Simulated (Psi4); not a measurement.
# CH3Cl (chloromethane) at B3LYP/6-31G(d) (spherical functions)

What is the energy change on altering one bond length of CH3Cl (chloromethane) at B3LYP/6-31G* (spherical functions)? 

The calculation is run with Psi4 1.11.

2 further runs of the same task are left out: 2 set aside as unsound or not needed.

**Experimental background.**

NIST CCCBDB quotes, for the gas: dipole moment 1.87 D.

The results are compared with them further down.

### 1 The molecule

The species is CH3Cl (5 atoms), meant as a singlet with charge 0. As SMILES, `CCl`. The coordinates come from a PBE0-D4/def2-TZVP relaxation.

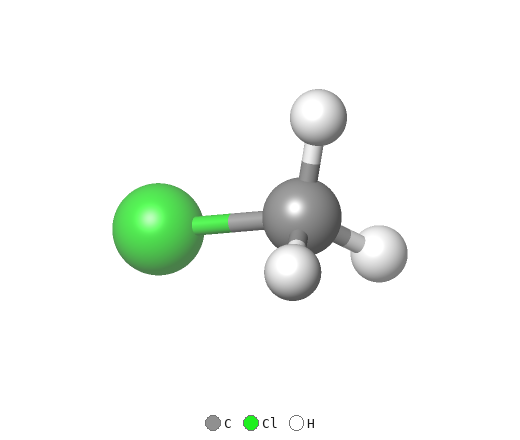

The structure, seen from a chosen angle (carbon grey, chlorine green, hydrogen white).

### 2 A single-point energy at B3LYP/6-31G(d) (spherical functions)

File ch3cl.dat:

```
memory 1600 mb

molecule geom {
  C
  Cl 1 R2
  H 1 R3 2 A3
  H 1 R4 3 A4 2 D4
  H 1 R5 3 A5 4 D5

  R2 = 1.77297
  R3 = 1.087452
  A3 = 108.65498
  R4 = 1.087548
  A4 = 110.28018
  D4 = 118.98597
  R5 = 1.087527
  A5 = 110.28189
  D5 = 122.03188
  symmetry c1
  no_reorient
  no_com
}

set basis 6-31G*
set puream true
set e_convergence 1e-09
set d_convergence 1e-08
set scf_type pk
set dft_radial_points 99
set dft_spherical_points 590

E, wfn = energy('b3lyp', return_wfn=True)
print_variables()
```

Launch:

```
$ psi4 -n 1 ch3cl.dat ch3cl.out
```

ch3cl.out:

```text
[...]
  Running in c1 symmetry.
[...]
  Nuclear repulsion =   51.538279347123733
[...]
  Multiplicity = 1
[...]
  Nalpha       = 13
  Nbeta        = 13
[...]
    Number of basis functions: 38
[...]
   @RKS iter   1:  -500.00859667610439   -1.98791e-01   1.10885e-02 DIIS/ADIIS
[...]
   @RKS iter   9:  -500.10404336513426   -2.16005e-12   2.18364e-09 DIIS
[...]
    Orbital Energies [Eh]
    ---------------------
    Doubly Occupied:
       1A   -101.514926     2A    -10.233949     3A     -9.447768
       4A     -7.211103     5A     -7.200876     6A     -7.200876
       7A     -0.855423     8A     -0.678270     9A     -0.453957
      10A     -0.453933    11A     -0.415929    12A     -0.295880
      13A     -0.295875
[...]
  @RKS Final Energy:  -500.10404336513426
   => Energetics <=
    Nuclear Repulsion Energy =             51.5382793471237335
    One-Electron Energy =                -790.7826444302850177
    Two-Electron Energy =                 267.2029752933685245
    DFT Exchange-Correlation Energy =     -28.0626535753415283
    Empirical Dispersion Energy =           0.0000000000000000
    VV10 Nonlocal Energy =                  0.0000000000000000
    Total Energy =                       -500.1040433651342596
[...]
 Multipole Moments:
 ------------------------------------------------------------------------------------
     Multipole            Electronic (a.u.)      Nuclear  (a.u.)        Total (a.u.)
 ------------------------------------------------------------------------------------
 L = 1.  Multiply by 2.5417464519 to convert [e a0] to [Debye]
 Dipole X            :          0.0000017            0.0000053            0.0000070
 Dipole Y            :          0.0001952           -0.0002127           -0.0000175
 Dipole Z            :          4.1228755           -4.9138213           -0.7909458
 Magnitude           :                                                    0.7909458
[...]
```

It took 6.9 s on 1 thread of Intel Xeon Platinum 8259CL at 2.50GHz (Skylake/Cascade Lake), shared host; peak memory 0.5 GiB.

### 3 The distorted shape: energy and forces at B3LYP/6-31G(d) (spherical functions)

File input.json:

```json
{
  "schema_name": "qcschema_input",
  "schema_version": 1,
  "molecule": {
    "schema_name": "qcschema_molecule",
    "schema_version": 2,
    "symbols": ["C", "Cl", "H", "H", "H"],
    "geometry": [-0.07359916, 0.70432927, -0.65274164, 2.93163229, 0.13589965, -2.02052541, -0.538194, -1.35191007, 1.59625166, -1.50809026, 0.5019396, -2.11047637, -0.09797663, 2.61238574, 0.11032977],
    "molecular_charge": 0,
    "molecular_multiplicity": 1,
    "fix_symmetry": "c1",
    "fix_com": true,
    "fix_orientation": true
  },
  "driver": "gradient",
  "model": {
    "method": "b3lyp",
    "basis": "6-31G*"
  },
  "keywords": {
    "puream": true,
    "e_convergence": 1e-09,
    "d_convergence": 1e-08,
    "scf_type": "pk",
    "dft_radial_points": 99,
    "dft_spherical_points": 590,
    "scf_properties": ["WIBERG_LOWDIN_INDICES", "DIPOLE", "QUADRUPOLE"]
  }
}
```

Launch:

```
$ psi4 --qcschema input.json -n 1 --memory 1600MB
```

stdout:

```text
[...]
  Running in c1 symmetry.
[...]
  Nuclear repulsion =   49.878094376736279
[...]
  Multiplicity = 1
[...]
  Nalpha       = 13
  Nbeta        = 13
[...]
    Number of basis functions: 38
[...]
   @RKS iter   1:  -499.92732750255936   -2.81525e-01   1.07396e-02 DIIS/ADIIS
[...]
   @RKS iter  11:  -500.02946086760642    5.68434e-14   5.21080e-10 DIIS
[...]
    Orbital Energies [Eh]
    ---------------------
    Doubly Occupied:
       1A   -101.524849     2A    -10.274002     3A     -9.457411
       4A     -7.220741     5A     -7.210756     6A     -7.210344
       7A     -0.858608     8A     -0.663251     9A     -0.460168
      10A     -0.427596    11A     -0.383819    12A     -0.303014
      13A     -0.287762
[...]
  @RKS Final Energy:  -500.02946086760642
   => Energetics <=
    Nuclear Repulsion Energy =             49.8780943767362785
    One-Electron Energy =                -787.3409298712349482
    Two-Electron Energy =                 265.3875145574196495
    DFT Exchange-Correlation Energy =     -27.9541399305274041
    Empirical Dispersion Energy =           0.0000000000000000
    VV10 Nonlocal Energy =                  0.0000000000000000
    Total Energy =                       -500.0294608676064172
[...]
 Multipole Moments:
 ------------------------------------------------------------------------------------
     Multipole            Electronic (a.u.)      Nuclear  (a.u.)        Total (a.u.)
 ------------------------------------------------------------------------------------
 L = 1.  Multiply by 2.5417464519 to convert [e a0] to [Debye]
 Dipole X            :        -47.8385116           47.2518931           -0.5866186
 Dipole Y            :         -8.0540720            8.2986849            0.2446129
 Dipole Z            :         38.8092613          -38.6692767            0.1399845
 Magnitude           :                                                    0.6508091
 L = 2.  Multiply by 1.3450342976 to convert [e a0^2] to [Debye ang]
 Quadrupole XX       :       -164.8979153          148.7120435          -16.1858719
 Quadrupole XY       :         -6.4136767            6.1765713           -0.2371054
[...]
  -Total Gradient:
     Atom            X                  Y                   Z
    ------   -----------------  -----------------  -----------------
       1        0.007413304422     0.048931071121    -0.051192597499
       2       -0.001936398872     0.001627475044    -0.000312494750
       3       -0.009959551122    -0.061745873910     0.064998768920
       4        0.003558550595     0.007576015688    -0.004663222243
       5        0.000923768872     0.003611394775    -0.008830326088
[...]
```

The result, in JSON:

```text
{
 "driver": "gradient",
 "model": {
  "method": "b3lyp",
  "basis": "6-31G*"
 },
 "success": true,
 "return_result": [0.007413304422275108, 0.04893107112134534, -0.051192597499123235, -0.0019363988721461944, 0.0016274750440514116, -0.0003124947504778222, -0.009959551121881675, -0.06174587391038009, 0.06499876891966502, 0.0035585505951031826, 0.0075760156880510295, -0.004663222242624443, 0.0009237688717546925, 0.003611394775493243, -0.00883032608780885],
 "properties": {
  "calcinfo_nbasis": 38,
  "calcinfo_nmo": 38,
  "calcinfo_nalpha": 13,
  "calcinfo_nbeta": 13,
  "calcinfo_natom": 5,
  "nuclear_repulsion_energy": 49.87809437673628,
  "return_energy": -500.0294608676064,
  "return_gradient": [0.007413304422275108, 0.04893107112134534, -0.051192597499123235, -0.0019363988721461944, 0.0016274750440514116, -0.0003124947504778222, -0.009959551121881675, -0.06174587391038009, 0.06499876891966502, 0.0035585505951031826, 0.0075760156880510295, -0.004663222242624443, 0.0009237688717546925, 0.003611394775493243, -0.00883032608780885],
  "scf_one_electron_energy": -787.340929871235,
  "scf_two_electron_energy": 265.38751455741965,
  "scf_xc_energy": -27.954139930527404,
  "scf_dipole_moment": [-0.5866185599638385, 0.24461292588629213, 0.13998452863135213],
  "scf_total_energy": -500.0294608676064,
  "scf_total_gradient": [0.007413304422275108, 0.04893107112134534, -0.051192597499123235, -0.0019363988721461944, 0.0016274750440514116, -0.0003124947504778222, -0.009959551121881675, -0.06174587391038009, 0.06499876891966502, 0.0035585505951031826, 0.0075760156880510295, -0.004663222242624443, 0.0009237688717546925, 0.003611394775493243, -0.00883032608780885],
  "scf_iterations": 11
 }
}
```

Wall time 9 s (1 thread of Intel Xeon Platinum 8259CL at 2.50GHz (Skylake/Cascade Lake), shared host); peak memory 0.51 GiB.

### 4 Results

At B3LYP/6-31G* (spherical functions):

```
                                                         quantity          value
                                        first shape: total energy  -500.10404 Eh
                                       first shape: dipole moment         2.01 D
                                         first shape: HOMO energy       -8.05 eV
                                         first shape: LUMO energy        0.98 eV
                                       first shape: HOMO–LUMO gap        9.03 eV
                                    distorted shape: total energy  -500.02946 Eh
                                   distorted shape: dipole moment         1.65 D
                                     distorted shape: HOMO energy       -7.83 eV
                                     distorted shape: LUMO energy       -0.69 eV
                                   distorted shape: HOMO–LUMO gap        7.14 eV
                        distorted shape: largest force on an atom     4.638 eV/Å
energy change with the C1–H3 bond stretched from 1.087 to 1.631 Å       2.029 eV
```

In words: With the C1–H3 bond stretched from 1.087 to 1.631 Å the energy rises by 2.03 eV (196 kJ/mol). The first shape isn't relaxed at this level, so the change isn't measured from a minimum. Experiment gives 1.87 D for the dipole moment (NIST CCCBDB), so the computed value is 0.14 D (8 %) too high.
